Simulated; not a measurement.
## Single-point calculation of YSi₂

- system: YSi₂ (3 atoms in the cell)
- method: DFT, LDA, plane waves, PAW, spin-polarised

The structure derives from an entry of the Crystallography Open Database. Figures and captions count atoms from 1; the log counts them from 0 in places.

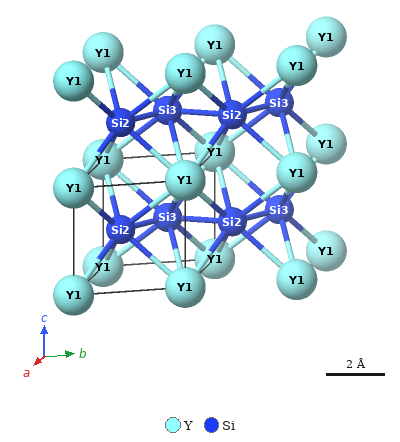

*The input geometry (ball-and-stick view of the cell of the calculation, set on other vectors, repeated 1 × 2 × 2, seen slightly off an axis; atoms are numbered from 1 in the order of the input).*

### Input file
```yaml
crystal:
  lattice:
    - [4.0339531674, 0.0, 0.0]
    - [-2.0169765837, 5.2064607268, 0.0]
    - [2.0169765837, 2.3441228615, 2.5903033852]
  atoms:
    - { symbol: "Y", position: [0.0, 0.0, 0.0], spin: 3.0 }
    - { symbol: Si, position: [0.8333333333, 0.5, 0.8333333333], spin: 2.0 }
    - { symbol: Si, position: [0.1666666667, 0.5, 0.1666666667], spin: 3.0 }
kpoints:
  mp_grid: { grid: [9, 7, 13] }
hamiltonian:
  xc: lda
  pseudopotentials: { kind: paw, source: dft }
scf:
  occupations: { method: gaussian, width: 0.1 }
output:
  forces: true
  eigenvalues: true
  stress: true
magnetization:
  spin_polarized: true
```

Launch command:
```bash
dft run input.yaml --threads 4 --pin off --max-ram 8192MiB --backend cpu --events-out ev --progress --plain --runs-dir out
```

### The program's output
```
Warning: crystal.symmetry: narrowed to the stabiliser of the k-point mesh — unitary ops 12 → 1; excluded 11 operations that carry a point of the 9×7×13 mesh (shift [0, 0, 0]) off the mesh (the run samples exactly the mesh kpoints.mp_grid names, as under crystal.symmetry.detect: false, and its converged state has the mesh's symmetry, not the crystal's; ε∞, the Born charges and the force constants of a linear response (`dielectric:` by the response, `phonons.method: dfpt`) are averaged over those of the crystal's operations that the state keeps within a tolerance, where `mesh_tensors`, `unaveraged_element` or `gamma_mean_max_change_ev_ang2` stands beside them; a row that `dielectric.field_direction` solves alone is averaged likewise, with nothing beside; a Γ-centred mesh of equal divisions is mapped onto itself by every operation and keeps the whole group, as does a half-shifted one under kpoints.further_shifts: images)
Warning: where an SCF of this run starts from atoms to list the orders of its open shells, Y (site 0, from 0) starts with 1.00 μB on its 4d shell, in the place of the 3.00 μB that the deck gives it: its open shells can hold no more by Hund's first rule. To start from spheres of the given moment, type scf.initial_density.shell_occupations: []
Warning: where an SCF of this run starts from atoms to list the orders of its open shells, Si (site 2, from 0) starts with 2.00 μB on its 3p shell, in the place of the 3.00 μB that the deck gives it: its open shells can hold no more by Hund's first rule. To start from spheres of the given moment, type scf.initial_density.shell_occupations: []
Engine: dft, x86_64-unknown-linux-gnu
Pseudopotentials: kind: paw
Pseudopotential: Y, paw, valence charge 11, recommended cutoff 420 eV (normal), Y.paw
Pseudopotential: Si, paw, valence charge 4, recommended cutoff 460 eV (normal), Si.paw
Functional definition: SPW92
  exchange = slater_x
  correlation = pw_c
Crystal: 3 atoms, lattice volume = 54.403 Å³
Basis set: ecut = 460 eV, 1207 PW (Γ)
Bands: 18, of which v1, the nominal top of the filled ones, is band 10 counted from 1 (9 counted from 0)
Symmetry: 1 space group operations
k-points: 410 of 819 (time reversal used)
Non-local potential: Y, projectors of the file, l = 0: 2, l = 1: 2, l = 2: 2, l = 3: 1
Non-local potential: Si, projectors of the file, l = 0: 2, l = 1: 3, l = 2: 1
PAW form: soft (Blöchl's): semilocal exchange-correlation on the pseudo side does not see the compensation charge
PAW frozen core: Y, as the file was generated: its core relaxes under this functional
PAW frozen core: Si, regenerated for the run's functional, and the local potential with it (the file was generated under x = pbe(κ = 0.804, μ = 0.2195149727645171), c = pbe(β = 0.06672455060314922))
PAW one-centre angular grid: Y, 590 points (default); XC on 64 Gauss nodes
PAW one-centre angular grid: Si, 110 points (default); XC on 64 Gauss nodes
Initial density: superposition of atomic densities (chi_scale 0.1, normalization cell, long waves kept (reshape's long-wave potential 0.00 eV rms))
Starting moments: Σ|m| = 8 μB on 3 of 3 sites
Initial wavefunctions: pseudopotential atomic-orbital guess
Functional: x = slater, c = lda
iter 1 solved again at ethr=7.10e-4 eV; its pass at ethr=3.10e-3 eV (dr2=1.35e-1 eV) is discarded
SCF iter   1: F=—  HF=-4962.856696 eV  |F-HF|=—  |Δ(HF+E_count)|=         —  Δρ=4.27e-2 (↑4.11e-2 ↓4.27e-2)  dr2=1.40e-1  dr2_m=8.39e-1  M=0.897 μB ∫|m|=0.899 μB  β_m=0.30  ethr=7.10e-4  ⟨swp⟩=1.0  Hψ=116469  notcnv=0
Mixer restart at iter 1: flushing history
preconditioner: auto → none  [metal: Δε(μ)=0.002 eV  Ē_g=9.154 eV  σ=0.100 eV  W_gap=0.01  n_scr=8 (ndim 8)  ℏωp=16.7 eV  f_vac=0.000  D(μ)=0.97/eV (n_scr^D=8)  sad-step TF]
SCF iter   2: F=—  HF=-4963.852642 eV  |F-HF|=—  |Δ(HF+E_count)|=         —  Δρ=3.20e-2 (↑3.02e-2 ↓3.20e-2)  dr2=1.16e-1  dr2_m=4.58e-1  M=0.725 μB ∫|m|=0.726 μB  β_m=0.30  ethr=7.10e-4  ⟨swp⟩=1.0  Hψ=14761  notcnv=0
Mixer restart at iter 2: flushing history
SCF iter   3: F=—  HF=-4964.428837 eV  |F-HF|=—  |Δ(HF+E_count)|=   5.76e-1  Δρ=2.36e-2 (↑2.24e-2 ↓2.36e-2)  dr2=4.87e-2  dr2_m=2.52e-1  M=0.596 μB ∫|m|=0.596 μB  β_m=0.65  ethr=6.11e-4  ⟨swp⟩=1.6  Hψ=18081  notcnv=0  defer=1
SCF iter   4: F=—  HF=-4965.136455 eV  |F-HF|=—  |Δ(HF+E_count)|=   7.08e-1  Δρ=3.05e-3 (↑2.70e-3 ↓3.05e-3)  dr2=2.60e-3  dr2_m=3.88e-3  M=0.106 μB ∫|m|=0.106 μB  β_m=0.64  ethr=2.56e-4  ⟨swp⟩=1.7  Hψ=21921  notcnv=0  defer=7
SCF iter   5: F=—  HF=-4965.142065 eV  |F-HF|=—  |Δ(HF+E_count)|=   5.61e-3  Δρ=9.69e-4 (↑9.69e-4 ↓8.89e-4)  dr2=6.03e-4  dr2_m=3.67e-4  M=0.033 μB ∫|m|=0.034 μB  β_m=0.67  ethr=1.37e-5  ⟨swp⟩=2.1  Hψ=23663  notcnv=0  defer=9
SCF iter   6: F=—  HF=-4965.143532 eV  |F-HF|=—  |Δ(HF+E_count)|=   1.47e-3  Δρ=3.91e-4 (↑2.83e-4 ↓3.91e-4)  dr2=2.74e-5  dr2_m=5.00e-5  M=0.010 μB ∫|m|=0.011 μB  β_m=0.78  ethr=3.17e-6  ⟨swp⟩=2.2  Hψ=20313  notcnv=0  defer=9
SCF iter   7: F=—  HF=-4965.143851 eV  |F-HF|=—  |Δ(HF+E_count)|=   3.19e-4  Δρ=5.50e-5 (↑5.50e-5 ↓5.18e-5)  dr2=5.06e-6  dr2_m=8.81e-7  M=0.000 μB ∫|m|=0.001 μB  β_m=0.72  ethr=1.44e-7  ⟨swp⟩=2.2  Hψ=22445  notcnv=0  defer=9
SCF iter   8: F=—  HF=-4965.143854 eV  |F-HF|=—  |Δ(HF+E_count)|=   2.42e-6  Δρ=2.00e-5 (↑1.19e-5 ↓2.00e-5)  dr2=2.87e-7  dr2_m=9.89e-8  M=0.000 μB ∫|m|=0.000 μB  β_m=0.71  ethr=2.66e-8  ⟨swp⟩=2.0  Hψ=18799  notcnv=0  defer=9
SCF iter   9: F=—  HF=-4965.143854 eV  |F-HF|=—  |Δ(HF+E_count)|=   5.00e-8  Δρ=6.51e-6 (↑6.51e-6 ↓5.15e-6)  dr2=5.29e-9  dr2_m=1.64e-8  M=0.000 μB ∫|m|=0.000 μB  β_m=0.76  ethr=1.51e-9  ⟨swp⟩=2.1  Hψ=19210  notcnv=0  defer=9
SCF iter  10: F=—  HF=-4965.143854 eV  |F-HF|=—  |Δ(HF+E_count)|=   3.23e-8  Δρ=1.50e-6 (↑1.50e-6 ↓1.50e-6)  dr2=5.82e-10  dr2_m=1.05e-9  M=0.000 μB ∫|m|=0.000 μB  β_m=0.79  ethr=2.79e-11  ⟨swp⟩=2.5  Hψ=24474  notcnv=0  defer=9
SCF iter  11: F=—  HF=-4965.143854 eV  |F-HF|=—  |Δ(HF+E_count)|=   2.51e-9  Δρ=4.44e-7 (↑4.44e-7 ↓2.98e-7)  dr2=1.06e-10  dr2_m=5.71e-11  M=0.000 μB ∫|m|=0.000 μB  β_m=0.77  ethr=3.06e-12  ⟨swp⟩=2.8  Hψ=26050  notcnv=0  defer=9
SCF iter  12: F=-4965.143854 eV  HF=-4965.143854 eV  |F-HF|=6.37e-12  |Δ(HF+E_count)|=  9.73e-11  Δρ=1.18e-7 (↑1.01e-7 ↓1.18e-7)  dr2=1.40e-11  dr2_m=4.51e-12  M=0.000 μB ∫|m|=0.000 μB  ethr=1.00e-12  ⟨swp⟩=3.5  Hψ=48424  notcnv=0
SCF 1 converged in 12 iterations: F = -4965.143854 eV  dr2 = 1.40e-11
  greatest PAW one-centre occupation: 0.874 electrons in one spin orbital (limit 2), on the Y atom at site 0 (counted from 0), in its partial waves of l = 0
```

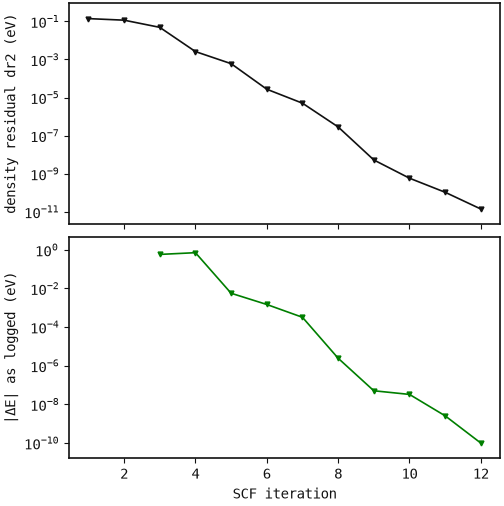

*Convergence of the self-consistent field: density residual dr2 and size of the energy change against the SCF iteration.*

The residual falls at every step.

```
WARN: the starting moments were not kept: the SCF closed with an absolute magnetisation of 2.2e-6 μB, where they sum to 8 μB in size (3 sites). That is at most 0.1 of that sum. Measured as dr2_m measures the in/out step, that magnetisation stands 4.9e-13 eV from none, at or under the dr2_threshold of 1.0e-7 eV: it is no larger than a step whose dr2_m would equal this threshold. The system may hold no moment; this SCF shows only that its start led to no more than that. To try another start: raise the starting moments (crystal.atoms[].spin, magnetization.per_species, magnetization.initial_magnetization, or on a non-collinear deck that types none of these the spinor_matrix: blocks that start its atoms; where the total moment is fixed, keep their sum and leave initial_magnetization as it is; typed ones take the place of any that the run laid by itself, positive ones on a crystal's lanthanoids without a Hubbard term where scf.initial_density.shell_occupations: [] is typed) or, if the notice of its spin-set hold's release reads "site moments contracting" or "site moments show no strong build", lengthen the hold (scf.mixing.spin_hold: { on: { confirm: 4 } }). Each may lead to a state that holds a moment. A second SCF, from the converged charge density, with the starting moments and any scf.initial_density.shell_occupations laid on it anew, would have followed, and was not run: the deck does not ask for one (magnetization.retry_lost_moments is false, the default). To let it run, set magnetization.retry_lost_moments: true and run the deck again, where that key's refused combinations let it; where memory then withholds it, that run's warning says so.
SCF converged after 12 iterations
Magnetization: 0.0000 μB (9.5000 up, 9.5000 down)
Absolute magnetization: 0.0000 μB (∫|ρ↑−ρ↓|, with the PAW one-centre terms)
Spin contamination: 0.0000 ħ² per cell (⟨S²⟩ above its minimum at these occupations)
Per-site moments (μB) at R_I (Å): [(1.7095818733818948e-7, 1.24776455404235), (1.5100512697282684e-7, 0.9607141281695927), (1.5123979943038695e-7, 0.9607141281695927)]
Free energy (F): -4965.143854 eV
Harris-Foulkes:  -4965.143854 eV  (|F-HF|=6.37e-12)
Internal energy: -4965.134658 eV  (E = F + TS)
E sigma→0 (E₀):  -4965.139256 eV
Entropy (-TS):   -0.009196 eV (-3.065 meV/atom)
Fermi energy:    11.470498 eV
--- Per-component energies (eV) ---
  E_band       = -56.362178
  E_kinetic    = 441.703922
  E_local      = -797.266194  (includes V_loc(G=0)·N_el)
  E_nonlocal   = 265.133318
  E_hartree    = 184.040192
  E_xc         = -377.603554
  E_vxc        = -328.381442  (∫ρ·V_xc dr)
  E_paw        = -3591.511349  (= ΣΔE_a, less E_core_relax)
  E_vpaw       = -5.632269  (= ΣTr[D̂ρ^β], less what the cores' own moments, if any, meet on the grid)
  E_core_relax = -0.018247  (the energy of the cores' relaxation)
  E_aug_tail   = 0.000102  (compensation charges beyond the density's cutoff)
  E_ewald      = -1089.781603
  E_core_change = 0.168754  (= ΣΔE_core)
  E_smearing   = -0.009196  (= −TS)
  E_closure    = 0.000000  (closes the sum)
  Σ components = -4965.143854   (vs F -4965.143854, Δ=0.00e0)
--- Forces (eV/Å), atoms counted from 1 ---
  atom   1  Y     -0.00000000    -0.00000001    -0.00000006
  atom   2  Si     0.02038705    -0.00506213    -0.00085269
  atom   3  Si    -0.02038705     0.00506213     0.00085271
  max |Σ_I F_I| component: 3.61e-8 eV/Å
--- Stress (GPa, compression-positive) ---
        0.457998      -0.062733       0.053561
       -0.062733      -0.136603      -0.037354
        0.053561      -0.037354      -0.231168
  P = ⅓ Tr σ = 0.0301 GPa (0.301 kbar)
--- Band table (eV; the first three rows and the last of 820) ---
  k-point 0 ↑: bands = ["-30.8691", "-10.9337", "-10.9241", "-10.9229", "-0.8236", "7.8991", "7.9011", "9.4748", "9.9743", "10.2661", "12.5471", "12.5502", "14.1027", "14.1040", "15.4446", "15.4455", "15.8325", "17.1298"]
  k-point 1 ↑: bands = ["-30.8678", "-10.9471", "-10.9347", "-10.9242", "-0.6916", "7.4163", "7.9103", "8.8058", "10.4948", "10.8525", "12.2557", "12.2700", "14.4255", "14.4969", "15.0372", "15.2867", "16.4029", "16.7859"]
  k-point 2 ↑: bands = ["-30.8643", "-10.9835", "-10.9614", "-10.9276", "-0.3245", "6.5298", "7.8759", "8.0514", "10.3249", "11.9147", "11.9936", "12.8943", "13.7896", "14.8522", "15.0038", "15.2816", "16.7747", "17.9549"]
  k-point 409 ↓: bands = ["-30.8485", "-11.0830", "-11.0816", "-10.9525", "1.5530", "3.4923", "6.8029", "8.2356", "8.4671", "11.1180", "14.4036", "15.0294", "15.4415", "15.8296", "16.2795", "16.8984", "18.4120", "19.6467"]
```

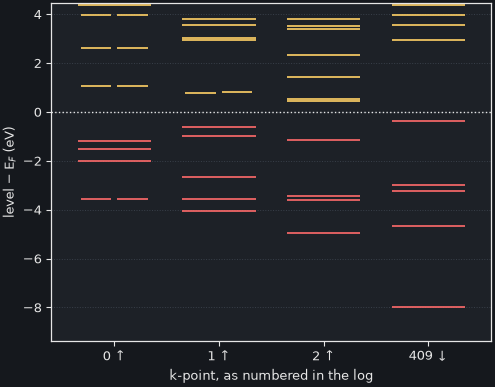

*Kohn–Sham levels near the Fermi level (dotted) at the few k-points that the log prints; levels within 0.02 eV of each other stand side by side.*

The system is metallic on the full mesh.

### Summary

```csv
quantity,value
outcome,converged
space group (tolerance 0.01 Å),P6/mmm (191)
electrons treated,19
free energy,−4965.1439 eV
Fermi energy,11.470 eV
gap on the k-point mesh,none (metallic)
net moment of the cell,0.00 μB
integrated absolute moment,0.00 μB
pressure,0.03 GPa
largest force (length of the vector),0.021 eV/Å
hardware,"4 threads of Intel Xeon (Sapphire Rapids), 64 GiB of memory available, shared host"
wall time,27 s (CPU time 84 s)
peak memory,1.1 GiB
```

### Notes

Settings chosen away from the usual ones: hamiltonian.pseudopotentials set to {"kind": "paw", "source": "dft"}; magnetization set to {"spin_polarized": true}; basis.ecutwfc removed. The program warns: some starting moments were not kept; the k-point mesh lowers the symmetry that the run can use.
